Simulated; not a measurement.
# C₃H₄F radical: one molecule under many settings

Aim: run C₃H₄F radical under a spread of inputs, and see what each costs and gives.

Program: an electronic-structure code, Gaussian basis. Level of theory: the settings change from run to run. These are calculated values, not measurements.

2 further runs of the same task are left out: 2 set aside as unsound or not needed.

### Step 1. The molecule

The structure was relaxed beforehand with PBE0-D4 in a triple-zeta def2 set.

8 atoms, charge 0, spin multiplicity 2.

Atoms are counted from 1 here; the program's logs count them from 0.

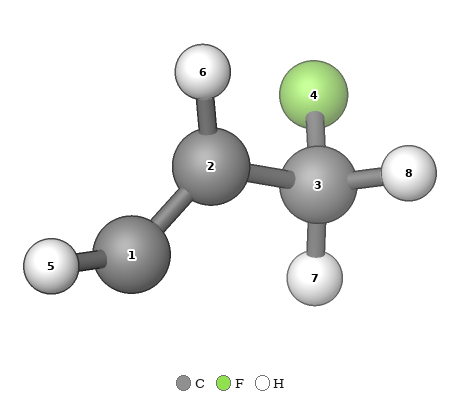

The geometry (carbon grey, fluorine green, hydrogen white); atoms are numbered from 1 in the order of the file.

As a file:

```xyz
8
C3H4F
C    -0.1257    1.3710   -0.7371
C    -0.2029    0.0902   -0.5064
C     0.3247   -0.5768    0.7214
F    -0.6703   -1.3382    1.3106
H    -0.3896    2.0692   -1.5167
H    -0.6636   -0.5745   -1.2439
H     0.6746    0.1588    1.4484
H     1.1451   -1.2568    0.4682
```

### Step 2. HSE06/cc-pVTZ

Set apart from the defaults: density fitting with def2-universal-jkfit.

in.yaml reads:

```yaml
crystal:
  periodic: [false, false, false]
  atoms:
    - {symbol: C, position_ang: [-0.125735, 1.371019, -0.737142]}
    - {symbol: C, position_ang: [-0.202900, 0.090246, -0.506428]}
    - {symbol: C, position_ang: [0.324686, -0.576818, 0.721367]}
    - {symbol: F, position_ang: [-0.670305, -1.338210, 1.310593]}
    - {symbol: H, position_ang: [-0.389642, 2.069203, -1.516720]}
    - {symbol: H, position_ang: [-0.663619, -0.574489, -1.243899]}
    - {symbol: H, position_ang: [0.674594, 0.158750, 1.448354]}
    - {symbol: H, position_ang: [1.145120, -1.256801, 0.468176]}
basis:
  gaussian: {orbitals: cc-pVTZ, fitting: {mean_field: def2-universal-jkfit}}
magnetization: {spin_polarized: true, initial_magnetization: 1}
hamiltonian: {xc: {name: HSE06}}
```

Launch:

```
> dft run in.yaml --threads 2 --pin off --events-out ev --progress --plain --max-ram 32768MiB --backend cpu
```

Log:

```text
Functional definition: HSE06
  name "HSE06"
  cite "Heyd, Scuseria & Ernzerhof, J. Chem. Phys. 118, 8207 (2003) doi:10.1063/1.1564060"
  cite "Krukau, Vydrov, Izmaylov & Scuseria, J. Chem. Phys. 125, 224106 (2006) doi:10.1063/1.2404663"
  cite "Heyd & Scuseria, J. Chem. Phys. 120, 7274 (2004) doi:10.1063/1.1668634"
  cite "Ernzerhof & Perdew, J. Chem. Phys. 109, 3313 (1998) doi:10.1063/1.476928"
  cite "Perdew, Burke & Ernzerhof, Phys. Rev. Lett. 77, 3865 (1996) doi:10.1103/PhysRevLett.77.3865"
  parent pbe
  parameter a = 0.25
  parameter omega = 0.11/bohr
  # The whole range is PBE's own exchange, as in plane waves. The composition of these papers is wPBEh.
  exchange = pbe_x - a*pbe_x_sr(omega) + a*exact_x_sr(omega)
  correlation = pbe_c
374 factors; integrals over basis functions are off by at most 9.4e-1 eV
374 factors; integrals over basis functions are off by at most 1.8e-7 eV
mean field evaluation 1: about -5880.6421 eV, gradient 3.1e1 eV
mean field evaluation 2: about -5879.7429 eV, gradient 3.3e1 eV
mean field evaluation 4: about -5885.1849 eV, gradient 2.9e0 eV
mean field evaluation 8: about -5885.2267 eV, gradient 1.4e-1 eV
mean field evaluation 16: about -5885.2272 eV, gradient 1.9e-4 eV
mean field -5885.22720379 eV, -216.2781105890 hartree, gradient 8.8e-5 eV, S^2 0.763727; 0 other end points of the search recorded, 0 dependent functions left out
reference -5885.22723444 eV, -216.2781117154 hartree; 16, 15 occupied and 160, 161 virtual orbitals, 374 factors
Total energy: -5885.22723444 eV, -216.2781117154 hartree
```

Run time: 3.4 s. Hardware: 2 threads of AMD EPYC 7R13, shared host; peak memory 0.35 GiB.

⟨S²⟩ 0.764.

### Step 3. PBE0-DH/STO-3G

Set apart from the defaults: the search for lower states set to light.

Edit in.yaml of step 2 so:

```diff
@@ -12,4 +12,6 @@
 basis:
-  gaussian: {orbitals: cc-pVTZ, fitting: {mean_field: def2-universal-jkfit}}
+  gaussian: {orbitals: STO-3G}
 magnetization: {spin_polarized: true, initial_magnetization: 1}
-hamiltonian: {xc: {name: HSE06}}
+hamiltonian: {xc: {name: PBE0-DH}}
+scf: {lower_state_search: light}
+output: {forces: true}
```

Launched as before.

Log:

```text
Functional definition: PBE0-DH
  name "PBE0-DH"
  cite "Brémond & Adamo, J. Chem. Phys. 135, 024106 (2011) doi:10.1063/1.3604569"
  cite "Perdew, Burke & Ernzerhof, Phys. Rev. Lett. 77, 3865 (1996) doi:10.1103/PhysRevLett.77.3865"
  parameter a = 1/2
  parameter c = 1/8
  exchange = (1 - a)*pbe_x + a*exact_x
  correlation = (1 - c)*pbe_c + c*(mp2_os + mp2_ss)
336 factors; integrals over basis functions are off by at most 3.9e-5 eV
mean field evaluation 1: about -5801.6361 eV, gradient 1.3e1 eV
mean field evaluation 2: about -5801.6657 eV, gradient 1.3e1 eV
mean field evaluation 4: about -5803.0860 eV, gradient 1.9e0 eV
mean field evaluation 8: about -5803.1560 eV, gradient 1.4e-1 eV
mean field evaluation 16: about -5803.1563 eV, gradient 1.8e-4 eV
mean field -5803.15627269 eV, -213.2620595007 hartree, gradient 4.1e-6 eV, S^2 0.812781; 0 other end points of the search recorded, 0 dependent functions left out
4 core orbitals not correlated: weight in the atoms' cores, before any rotation towards them, 1.000 or more for the frozen orbitals, at most 0.000 for the correlated occupied ones
reference -5803.15628188 eV, -213.2620598383 hartree; 12, 11 occupied and 8, 9 virtual orbitals, 336 factors
second order -5.78894606 eV of doubles, -0.00000000 eV of singles
the calculation of the forces begins
Total energy: -5803.87990013 eV, -213.2886523188 hartree
Atom 0 at    -0.125735     1.371019    -0.737142 Å, force     0.385516     0.610993     0.596570 eV/Å
Atom 1 at    -0.202900     0.090246    -0.506428 Å, force    -0.371471     0.356946    -1.476686 eV/Å
Atom 2 at     0.324686    -0.576818     0.721367 Å, force    -0.110564    -0.689364     0.819036 eV/Å
Atom 3 at    -0.670305    -1.338210     1.310593 Å, force    -0.869550    -0.629188     0.551374 eV/Å
Atom 4 at    -0.389642     2.069203    -1.516720 Å, force    -0.249638     0.162497    -0.479343 eV/Å
Atom 5 at    -0.663619    -0.574489    -1.243899 Å, force    -0.067215    -0.233421    -0.043750 eV/Å
Atom 6 at     0.674594     0.158750     1.448354 Å, force     0.507004     0.580534     0.276094 eV/Å
Atom 7 at     1.145120    -1.256801     0.468176 Å, force     0.775920    -0.158997    -0.243295 eV/Å
Dipole moment:     0.117345     0.105585    -0.162425 e Å
```

It took 2.1 s on 2 threads of AMD EPYC 7R13, shared host.

Largest force 1.564 eV/Å, dipole 1.09 D, ⟨S²⟩ 0.813.

### Step 4. B3LYP/pcseg-2

Options: coordinates scaled by 1.12, a grid of angular degree 11.

in.yaml reads:

```yaml
crystal:
  periodic: [false, false, false]
  atoms:
    - {symbol: C, position_ang: [-0.140823, 1.535542, -0.825599]}
    - {symbol: C, position_ang: [-0.227248, 0.101075, -0.567199]}
    - {symbol: C, position_ang: [0.363649, -0.646037, 0.807930]}
    - {symbol: F, position_ang: [-0.750742, -1.498795, 1.467864]}
    - {symbol: H, position_ang: [-0.436399, 2.317507, -1.698727]}
    - {symbol: H, position_ang: [-0.743253, -0.643428, -1.393166]}
    - {symbol: H, position_ang: [0.755545, 0.177800, 1.622157]}
    - {symbol: H, position_ang: [1.282534, -1.407617, 0.524357]}
basis:
  gaussian: {orbitals: pcseg-2, final_grid: {core_spheres: 5, valence_spheres: 4, degree: 11}}
magnetization: {spin_polarized: true, initial_magnetization: 1}
hamiltonian: {xc: {name: B3LYP}}
```

Same command.

Log:

```text
Functional definition: B3LYP
  name "B3LYP"
  cite "Stephens, Devlin, Chabalowski & Frisch, J. Phys. Chem. 98, 11623 (1994) doi:10.1021/j100096a001"
  cite "Becke, Phys. Rev. A 38, 3098 (1988) doi:10.1103/PhysRevA.38.3098"
  cite "Lee, Yang & Parr, Phys. Rev. B 37, 785 (1988) doi:10.1103/PhysRevB.37.785"
  cite "Vosko, Wilk & Nusair, Can. J. Phys. 58, 1200 (1980) doi:10.1139/p80-159"
  parameter a0 = 0.2
  parameter ax = 0.72
  parameter ac = 0.81
  exchange = (1 - a0 - ax)*slater_x + ax*b88_x + a0*exact_x
  correlation = (1 - ac)*vwn_rpa_c + ac*lyp_c
843 factors; their error is unknown
mean field evaluation 1: about -5886.2213 eV, gradient 2.9e1 eV
mean field evaluation 2: about -5883.8116 eV, gradient 3.7e1 eV
mean field evaluation 4: about -5890.1776 eV, gradient 3.2e0 eV
mean field evaluation 8: about -5890.2425 eV, gradient 9.5e-1 eV
mean field evaluation 16: about -5890.2281 eV, gradient 6.8e-3 eV
mean field -5890.22807194 eV, -216.4618891040 hartree, gradient 5.5e-5 eV, S^2 0.776708; 0 other end points of the search recorded, 0 dependent functions left out
reference -5890.22833534 eV, -216.4618987837 hartree; 16, 15 occupied and 160, 161 virtual orbitals, 843 factors
Total energy: -5890.22833534 eV, -216.4618987837 hartree
```

Run time: 2.5 s. Hardware: 2 threads of AMD EPYC 7R13, shared host; peak memory 0.36 GiB.

⟨S²⟩ 0.777.

### Step 5. B3LYP/cc-pVDZ

This run has restricted open-shell orbitals, atoms shaken by 0.08 Å.

in.yaml reads:

```yaml
crystal:
  periodic: [false, false, false]
  atoms:
    - {symbol: C, position_ang: [-0.043246, 1.318763, -0.748134]}
    - {symbol: C, position_ang: [-0.162472, 0.183872, -0.459723]}
    - {symbol: C, position_ang: [0.324016, -0.607536, 0.802664]}
    - {symbol: F, position_ang: [-0.759408, -1.350995, 1.242533]}
    - {symbol: H, position_ang: [-0.541983, 2.167132, -1.507431]}
    - {symbol: H, position_ang: [-0.654656, -0.702416, -1.293135]}
    - {symbol: H, position_ang: [0.568419, 0.132013, 1.520213]}
    - {symbol: H, position_ang: [1.111264, -1.347883, 0.561001]}
basis:
  gaussian: {orbitals: cc-pVDZ}
magnetization: {spin_polarized: false, initial_magnetization: 1}
hamiltonian: {xc: {name: B3LYP}}
```

The command is unchanged.

Log:

```text
Functional definition: B3LYP
  name "B3LYP"
  cite "Stephens, Devlin, Chabalowski & Frisch, J. Phys. Chem. 98, 11623 (1994) doi:10.1021/j100096a001"
  cite "Becke, Phys. Rev. A 38, 3098 (1988) doi:10.1103/PhysRevA.38.3098"
  cite "Lee, Yang & Parr, Phys. Rev. B 37, 785 (1988) doi:10.1103/PhysRevB.37.785"
  cite "Vosko, Wilk & Nusair, Can. J. Phys. 58, 1200 (1980) doi:10.1139/p80-159"
  parameter a0 = 0.2
  parameter ax = 0.72
  parameter ac = 0.81
  exchange = (1 - a0 - ax)*slater_x + ax*b88_x + a0*exact_x
  correlation = (1 - ac)*vwn_rpa_c + ac*lyp_c
696 factors; integrals over basis functions are off by at most 9.0e-4 eV
mean field evaluation 1: about -5883.1727 eV, gradient 4.2e1 eV
mean field evaluation 2: about -5883.4061 eV, gradient 4.2e1 eV
mean field evaluation 4: about -5888.3137 eV, gradient 5.0e0 eV
mean field evaluation 8: about -5888.3991 eV, gradient 9.7e-1 eV
mean field evaluation 16: about -5888.4017 eV, gradient 2.4e-4 eV
mean field -5888.40169424 eV, -216.3947709612 hartree, gradient 5.0e-5 eV, S^2 0.750000; 0 other end points of the search recorded, 0 dependent functions left out
reference -5888.40187926 eV, -216.3947777607 hartree; 16, 15 occupied and 60, 61 virtual orbitals, 696 factors
Total energy: -5888.40187926 eV, -216.3947777607 hartree
```

It took 1.6 s on 2 threads of AMD EPYC 7R13, shared host.

### Step 6. B2PLYP/def2-TZVP

in.yaml reads:

```yaml
crystal:
  periodic: [false, false, false]
  atoms:
    - {symbol: C, position_ang: [-0.125735, 1.371019, -0.737142]}
    - {symbol: C, position_ang: [-0.202900, 0.090246, -0.506428]}
    - {symbol: C, position_ang: [0.324686, -0.576818, 0.721367]}
    - {symbol: F, position_ang: [-0.670305, -1.338210, 1.310593]}
    - {symbol: H, position_ang: [-0.389642, 2.069203, -1.516720]}
    - {symbol: H, position_ang: [-0.663619, -0.574489, -1.243899]}
    - {symbol: H, position_ang: [0.674594, 0.158750, 1.448354]}
    - {symbol: H, position_ang: [1.145120, -1.256801, 0.468176]}
basis:
  gaussian: {orbitals: def2-TZVP}
magnetization: {spin_polarized: true, initial_magnetization: 1}
hamiltonian: {xc: {name: B2PLYP}}
```

Launched as before.

Log:

```text
Functional definition: B2PLYP
  name "B2PLYP"
  cite "Grimme, J. Chem. Phys. 124, 034108 (2006) doi:10.1063/1.2148954"
  cite "Becke, Phys. Rev. A 38, 3098 (1988) doi:10.1103/PhysRevA.38.3098"
  cite "Lee, Yang & Parr, Phys. Rev. B 37, 785 (1988) doi:10.1103/PhysRevB.37.785"
  parameter a = 0.53
  parameter c = 0.27
  exchange = (1 - a)*b88_x + a*exact_x
  correlation = (1 - c)*lyp_c + c*(mp2_os + mp2_ss)
1004 factors; integrals over basis functions are off by at most 1.1e-3 eV
mean field evaluation 1: about -5878.4810 eV, gradient 2.6e1 eV
mean field evaluation 2: about -5878.5916 eV, gradient 2.6e1 eV
mean field evaluation 4: about -5881.5929 eV, gradient 2.9e0 eV
mean field evaluation 8: about -5881.6513 eV, gradient 4.1e-1 eV
mean field evaluation 16: about -5881.6605 eV, gradient 2.3e-2 eV
mean field -5881.66048282 eV, -216.1470360110 hartree, gradient 5.1e-6 eV, S^2 0.776143; 0 other end points of the search recorded, 0 dependent functions left out
4 core orbitals not correlated: weight in the atoms' cores, before any rotation towards them, 1.000 or more for the frozen orbitals, at most 0.000 for the correlated occupied ones
reference -5881.66062440 eV, -216.1470412139 hartree; 12, 11 occupied and 132, 133 virtual orbitals, 1004 factors
second order -22.76976270 eV of doubles, -0.00000000 eV of singles
Total energy: -5887.80846033 eV, -216.3729700172 hartree
```

Run time: 5.5 s. Hardware: 2 threads of AMD EPYC 7R13, shared host; peak memory 0.35 GiB.

⟨S²⟩ 0.776.

(Continued in part 2 of 2.)
